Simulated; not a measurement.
# V_Mg (−2) in a 60-atom cell of Li6MgBr8 (Fm-3m), part 2 of 2

One charge state (−2) of a vacancy in Li6MgBr8 (Fm-3m), run in a cell of 60 host atoms with 1 Mg taken out.

Plane-wave PAW DFT, PBEsol; relaxation and single points of a defect supercell at fixed charge in a uniform background.

So far: Set-up; Relaxing the atoms, PBEsol.

## 3. Single point

Level of this step: plane-wave PAW DFT, PBEsol; single point of a charged defect supercell on the structure relaxed with PBEsol.

The relaxed structure is kept and the sampling changed to a 2×2×2 shifted mesh. This run also reports how far each state near the gap is spread.

The sampling is now a 2×2×2 shifted mesh.

Input file qm2.point/input.yaml:

```yaml
crystal:
  checkpoint: "../qm2.relax.run"
  host: checkpoint
total_charge: -2
basis:
  ecutwfc: 420
  xc_grid: 2
hamiltonian:
  xc: pbesol
kpoints:
  mp_grid: { grid: [2, 2, 2], shift: [0.5, 0.5, 0.5] }
scf:
  occupations: { method: fermi_dirac, width: 0.01 }
  max_iter: 60
output:
  forces: true
  eigenvalues: true
  charged_corrections:
    epsilon: 3.52
    static_epsilon: 11.03
    defect_position: [0.5, 0.0, 0.5]
  eigenstates: { localisation: true }
  populations: true
checkpoint:
  read: "../qm2.relax.run"
  write: "../qm2.point.run"
  compress: false
  write_wavefunctions: false
  write_every: 100000
```

Started as:

```console
> dft run input.yaml --threads 4 --pin off --max-ram 7536MiB --backend cpu --events-out ev --progress --plain --runs-dir out
```

Numbers of over 12 decimals in the logs are rounded to 6 here.

The program printed:

```text
[...]
crystal.checkpoint: the structure is that of <dir>, a `relax` run, at its step 4: its result, under pbesol at a charge of -2 e; 59 atoms read, 0 with a starting moment; crystal.structure_sha256 for this input is
[...]
Crystal: 59 atoms, lattice volume = 1276.281 Å³
Basis set: ecut = 420 eV, 24885 PW (Γ), exchange–correlation on 150×150×150 points (8 copies of the dense FFT grid, shifted against one another)
Bands: 223, of which v1, the nominal top of the filled ones, is band 164 counted from 1 (163 counted from 0)
Symmetry: 1 space group operations
[...]
k-points: 4 of 8 (time reversal used)
[...]
iter 1 solved again at ethr=8.29e-7 eV; its pass at ethr=3.10e-3 eV (dr2=2.72e-3 eV) is discarded
[...]
SCF iter   5: F=-98256.518898 eV  HF=-98256.518898 eV  |F-HF|=9.14e-8  |Δ(HF+E_count)|=   2.43e-7  Δρ=2.59e-6  dr2=6.37e-8  ethr=3.05e-11  ⟨swp⟩=23.5  Hψ=5795  notcnv=0
SCF 1 converged in 5 iterations: F = -98256.518898 eV  dr2 = 6.37e-8
[...]
SCF converged after 5 iterations
Free energy (F): -98256.518898 eV
[...]
Internal energy: -98256.518898 eV  (E = F + TS)
E sigma→0 (E₀):  -98256.518898 eV
Fermi energy:    5.089436 eV
[...]
--- Forces (eV/Å), atoms counted from 1 ---
  atom   1  Li    -0.00132771    -0.00134133    -0.00142823
  atom   2  Li     0.00173014     0.00013430    -0.00051061
  [... 8 atoms left out ...]
  atom  11  Li    -0.00054052     0.00018918    -0.00031310
  [... 7 atoms left out ...]
  atom  19  Li     0.00109306     0.00186415     0.00161266
  [... 1 atom left out ...]
  atom  21  Li     0.00125770    -0.00119494     0.00015240
  [... 16 atoms left out ...]
  atom  38  Br    -0.00183158     0.00217266    -0.00112473
  [... 1 atom left out ...]
  atom  40  Br    -0.00281818     0.00247856     0.00301064
  [... 5 atoms left out ...]
  atom  46  Br     0.00329865    -0.00342931    -0.00213256
  [... 3 atoms left out ...]
  atom  50  Br     0.00111338     0.00065210    -0.00226755
  [... 3 atoms left out ...]
  atom  54  Br    -0.00250765    -0.00232501     0.00222254
  [... 4 atoms left out ...]
  atom  59  Br     0.00235798    -0.00314254     0.00252731
  max |Σ_I F_I| component: 7.58e-5 eV/Å
--- Charged-cell corrections in eV (Makov–Payne, q = -2.000 e, ε = 3.520 of the electrons, 11.030 with the ions) ---
[...]
E_corr1          = +2.140073  (monopole, q²α_M/2εL)
  F Makov-Payne    = n/a  (the rows are of the electrons' constant alone; dft place-levels tells what screens the charge)
[...]
--- Band table (eV) ---
[...]
[... further k-points left out ...]
--- Löwdin populations: 59 sites ---
  site symbol       q [e]
     0     Li      2.3932
     1     Li      2.4047
  [... 8 atoms left out ...]
    10     Li      2.3932
  [... 7 atoms left out ...]
    18     Li      2.3932
  [... 1 atom left out ...]
    20     Li      2.3933
  [... 16 atoms left out ...]
    37     Br      7.5945
  [... 1 atom left out ...]
    39     Br      7.5945
  [... 5 atoms left out ...]
    45     Br      7.5945
  [... 3 atoms left out ...]
    49     Br      7.5945
  [... 3 atoms left out ...]
    53     Br      7.5945
  [... 4 atoms left out ...]
    58     Br      7.5945
  spilling = 0.007346 (of n_electrons = 328.000000)
```

It took 38 s on 4 threads of Intel Xeon 6975P-C (Granite Rapids), shared host; peak memory 4.8 GiB.

Under PBEsol at a 2×2×2 shifted mesh the largest force component on this structure is 0.00 eV/Å.

States next to the filling edge at the first k-point, on the run's own zero (eigenstates.tsv). The participation number counts the atoms that a state is spread over, of 59; bands count from 0.

```csv
spin,band,energy (eV),occupation,participation,largest share on,share
both,158,2.079,2.00,31.9,Br37,0.04
both,159,2.325,2.00,8.9,Br54,0.14
both,160,2.484,2.00,9.3,Br46,0.19
both,161,2.485,2.00,9.4,Br38,0.19
both,162,2.592,2.00,6.5,Br50,0.25
both,163,2.593,2.00,6.5,Br40,0.23
both,164,7.580,0.00,39.4,Mg27,0.06
both,165,7.930,0.00,55.8,Li16,0.02
both,166,8.029,0.00,38.1,Mg27,0.07
both,167,8.395,0.00,12.1,Mg27,0.24
both,168,8.396,0.00,12.1,Mg26,0.20
```

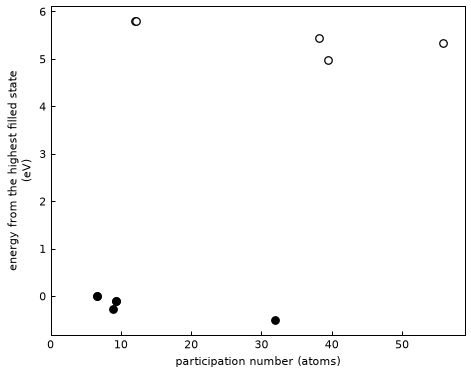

States next to the filling edge at the first k-point: energy against spread. Filled marks are occupied, open marks empty.

Under PBEsol at the first k-point of a 2×2×2 shifted mesh, the highest filled state is spread over 7 of 59 atoms, and the lowest empty one, 4.99 eV above it, is spread over 39 of 59 atoms.

Löwdin populations of the atoms near the centre, and their excess over far atoms of the same element, which can also hold differences between inequivalent host sites (the log counts sites from 0):

```csv
atom,distance from the centre (Å),electrons,excess
Br50,2.80,7.594,0.024
Br38,2.80,7.595,0.024
Br40,2.80,7.595,0.024
Br46,2.80,7.595,0.024
Br59,2.81,7.595,0.024
Br54,2.81,7.594,0.024
Li1,3.62,2.393,-0.011
Li11,3.62,2.393,-0.011
```

From the caveats of place-levels on the PBEsol run of this state at a 2×2×2 shifted mesh, each cut to its opening words:

- charge −2: it parts from the run at its places by a charge that spreads by about 2.7 Å along one vector (1.9 Å or more is wide), by its potential at epsilon 3.52, taken [...]

## 4. What came out

```
charge                                                                 : −2
total moment                                                           : none, the run has no spin polarisation
energy gained in the first finished relaxation of this state as set up : 0.92 eV, from the randomly displaced start
largest displacement from the ideal sites                              : 0.21 Å
atoms nearest to the centre                                            : Br 2.80, Br 2.80, Br 2.80, Br 2.80, Br 2.81, Br 2.81 Å
highest filled state at the first k-point                              : spread over 7 of 59 atoms
lowest empty state at the first k-point                                : 4.99 eV above it, spread over 39 of 59 atoms
```

What this shows: At charge −2 the cell relaxes by 0.92 eV from its start (a figure that depends in part on that start) in its first finished relaxation; after the last one (PBEsol) atoms stand up to 0.21 Å from the ideal sites; at the first k-point the highest filled state is spread over 7 of 59 atoms and the lowest empty one lies 4.99 eV above it. place-levels (PBEsol) holds charge −2 at 0 μB, and puts (−1/−2) at 0.83 eV above the valence top, with a gap of 4.68 eV. The energy fell by 0.918 eV from the randomly displaced start; against the sites as typed, Li19 ends farthest off, by 0.21 Å, once the mean shift is taken out. Against a neutral run at the same places, place-levels reads the difference in charge as wide (2.73 Å where it is widest against the cell, wide from 1.88 Å); the carrier so read can be that of either run. Keep in mind: PBEsol makes the gap too small and tends to spread out bound carriers.

[Logs are printed without paths, hosts, clocks, repeated set-up lines and the standing remarks that a program may print on its own settings, such as how far it seeks lower states.]

[Hosts, paths, dates, database ids (printed as entryN), source tags and the programs' standing remarks are cut or masked in the printed files.]

[A defect's name tells the site on which it was built; relaxed atoms can leave that site.]

[For some hosts the program warned that the k-mesh of the response run may be too coarse for force constants and the static dielectric constant; such warnings are not shown here.]
